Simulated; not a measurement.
# SbS2: the cost of one run

Program: an electronic-structure code. Level of theory: DFT PBEsol, scalar-relativistic, plane waves, PAW. These are calculated values, not measurements.

2 further runs of the same task are left out: 2 set aside as unsound or not needed.

## (1) Starting point

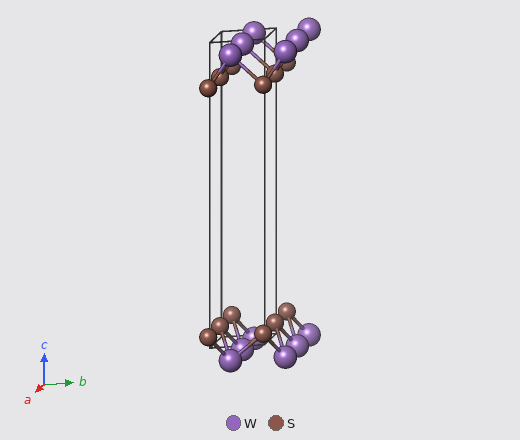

Start, viewed slightly off an axis; tungsten purple, sulfur brown. 3×2×1 cells are drawn. Atoms on the faces are drawn again on the opposite ones.

Coordinates:

```xyz
3
Lattice="3.1458 0.0000 0.0000 -1.5729 2.7243 0.0000 0.0000 0.0000 16.9534" Properties=species:S:1:pos:R:3 pbc="T T T"
W     0.0000    1.8162    0.0000
S     1.5729    0.9081   15.3865
S     1.5729    0.9081    1.5669
```

It goes back to an entry of the Materials Project, which need not be the stable form.

This cell was relaxed beforehand with the same method: volume 48.43 Å³/atom, gap on the mesh 1.94 eV.

## (2) The substitution W → Sb

SbS2 starts from the relaxed positions of WS2, with all lengths scaled by 0.959, a guess from tabulated radii.

## (3) Probe: one point at the start (SbS2)

Input file input.yaml:

```yaml
crystal:
  lattice:
    - [3.0156052484, 0.0, 0.0]
    - [-1.5078026242, 2.6115907529, 0.0]
    - [0.0, 0.0, 16.2518951915]
  atoms:
    - { symbol: Sb, position: [0.3333333333, 0.6666666667, 0.0] }
    - { symbol: S, position: [0.6666666667, 0.3333333333, 0.907576148] }
    - { symbol: S, position: [0.6666666667, 0.3333333333, 0.092423852] }
basis:
  ecutwfc: 420
kpoints:
  mp_grid: { grid: [6, 6, 1] }
hamiltonian:
  xc: pbesol
scf:
  occupations: { method: gaussian, width: 0.1 }
output:
  forces: true
  stress: true
  eigenvalues: true
```

Run with:

```sh
$ dft run input.yaml --threads 1 --pin off --max-ram 2560MiB --backend cpu --events-out ev --progress --plain --runs-dir out
```

**Question.** How long does this run take on 1 thread of Arm Neoverse V2, shared host, and how much memory does it need?

About 2.2 s, with a peak of 0.32 GiB.
